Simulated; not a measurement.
# Second-order quadrupolar lines: ⁴⁵Sc in ScHO₂

ScHO₂ (space group Cmc2₁, No. 36). The field gradients at the nuclei come from a PBEsol calculation by the program. ⁴⁵Sc has spin 7/2. Drawn is its central transition under fast spinning, to second order in the quadrupolar coupling, with 0.65 ppm of broadening; dotted lines mark the isotropic shift.

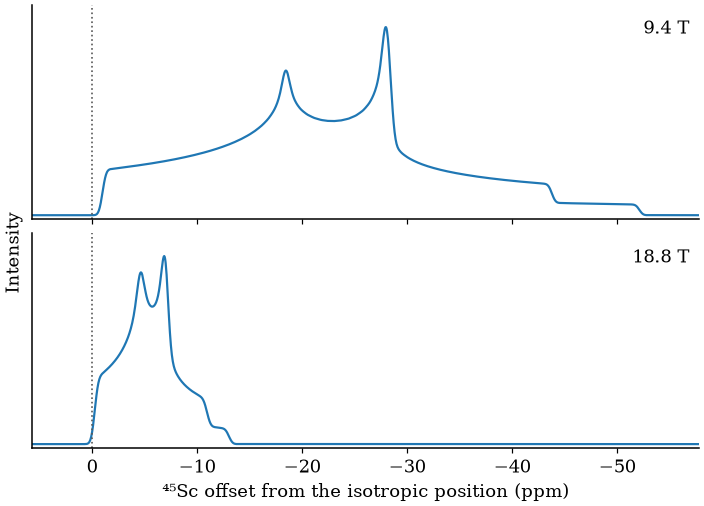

| site | neighbours | atoms in the computed cell | C_Q (MHz) | η |
| --- | --- | --- | --- | --- |
| Sc | six O at 2.08 to 2.14 Å | 2 | 8.53 | 0.62 |

One site gives one such line: its steps and horns come from crystallites in all orientations, not from several sites. The second-order effect pulls the line to the right of its isotropic position, the centre of gravity of Sc by 22.1 ppm at 9.4 T and by 5.5 ppm at 18.8 T. In ppm it falls with the square of the field, so the line also narrows by the same factor, 4.0. Whether ScHO₂ takes this structure at room conditions isn't tested here.

The run (SCF and fields at the nuclei, PBEsol, ScHO2, 8 atoms, k-mesh 6×6×5, cutoff 420 eV) took 1.8 s on 4 threads of Intel Xeon 6975P-C (Granite Rapids), shared host.
